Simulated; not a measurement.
# CH5MgSi (charge +1): single-point calculation

System: CH5MgSi, charge +1.
Method: RKS wB97M-V/def2-TZVPP.

The geometry comes from this level: PBE0-D4/def2-TZVP.

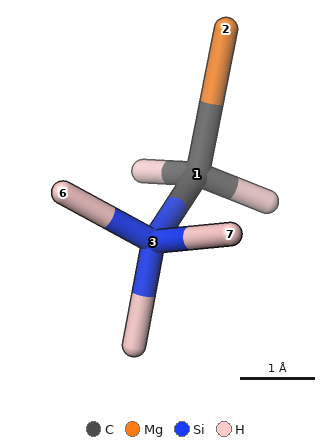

*The structure (stick view, seen at an oblique angle; atoms are numbered from 1 in the order of the input). Sticks mark near contacts.*

Bond lengths as drawn: C–H 1.09 Å, C–Mg 2.06 Å, C–Si 1.89 Å and H–Si 1.48 Å.

### Summary

| quantity | value |
| --- | --- |
| outcome | converged |
| total energy | −14431.7468 eV |
| SCF solution under orbital rotations | stable |
| hardware | 2 threads of Arm Neoverse V2, 95 GiB of memory available, shared host |
| wall time | 8.5 s (CPU time 16 s) |
| peak memory | 0.38 GiB |

### The input
```yaml
crystal:
  periodic: [false, false, false]
  atoms:
    - {symbol: C, position_ang: [-0.709517, 0.239463, -0.541900]}
    - {symbol: Mg, position_ang: [0.169274, 1.429328, -1.977062]}
    - {symbol: Si, position_ang: [0.556056, -0.388151, 0.708750]}
    - {symbol: H, position_ang: [-1.190786, -0.556659, -1.118354]}
    - {symbol: H, position_ang: [-1.480364, 0.881034, -0.103817]}
    - {symbol: H, position_ang: [1.195850, 0.790088, 1.347190]}
    - {symbol: H, position_ang: [1.588005, -1.160558, -0.028562]}
    - {symbol: H, position_ang: [-0.128517, -1.234544, 1.713756]}
basis:
  gaussian: {orbitals: def2-TZVPP}
total_charge: 1
hamiltonian: {xc: {name: wB97M-V}}
```

Launched with:
```bash
dft run in.yaml --threads 2 --pin off --events-out ev --progress --plain --max-ram 4352MiB
```

### The program's output
```
Functional definition: wB97M-V
  name "wB97M-V"
  cite "Mardirossian & Head-Gordon, J. Chem. Phys. 144, 214110 (2016) doi:10.1063/1.4952647"
  cite "Becke, J. Chem. Phys. 107, 8554 (1997) doi:10.1063/1.475007"
  cite "Vydrov & Van Voorhis, J. Chem. Phys. 133, 244103 (2010) doi:10.1063/1.3521275"
  # Of w^i u^j: cxij and so on, Table III.
  parameter omega = 0.3/bohr
  parameter cx = 0.15
  parameter cx01 = 1.007
  parameter cx10 = 0.259
  parameter css00 = 0.443
  parameter css04 = -1.437
  parameter css10 = -4.535
  parameter css20 = -3.390
  parameter css43 = 4.278
  parameter cos00 = 1.000
  parameter cos10 = 1.358
  parameter cos20 = 2.924
  parameter cos21 = -8.812
  parameter cos60 = -1.390
  parameter cos61 = 9.142
  parameter b = 6.0
  parameter c = 0.01
  gx(w, u) = 1 - cx + cx01*u + cx10*w
  gss(w, u) = css00 + css04*u^4 + css10*w + css20*w^2 + css43*w^4*u^3
  gos(w, u) = cos00 + cos10*w + (cos20 + cos21*u)*w^2 + (cos60 + cos61*u)*w^6
  exchange = spin_sum(e_x_unif_sr(omega)*gx(b97_w, b97_u_x)) + cx*exact_x_sr(omega) + exact_x_lr(omega)
  correlation = spin_sum(e_c_pw_mod_same_spin*gss(b97_w, b97_u_same))
      + integral(e_c_pw_mod_opposite_spin*gos(b97_w_opposite, b97_u_opposite)) + vv10(b, c)
1054 factors; their error is unknown
271 factors; integrals over basis functions are off by at most 2.9e-5 eV
mean field evaluation 1: about -14421.4379 eV, gradient 6.6e1 eV
mean field evaluation 2: about -14415.2967 eV, gradient 7.1e1 eV
mean field evaluation 4: about -14431.7214 eV, gradient 1.1e0 eV
mean field evaluation 8: about -14431.7368 eV, gradient 3.9e-2 eV
mean field evaluation 16: about -14431.7467 eV, gradient 3.9e-5 eV
mean field -14431.74674212 eV, -530.3569105837 hartree, gradient 3.9e-5 eV, S^2 0.000000; 0 other end points of the search recorded, 0 dependent functions left out
reference -14431.74680222 eV, -530.3569127921 hartree; 18, 18 occupied and 157, 157 virtual orbitals, 1054 factors
Total energy: -14431.74680222 eV, -530.3569127921 hartree
```
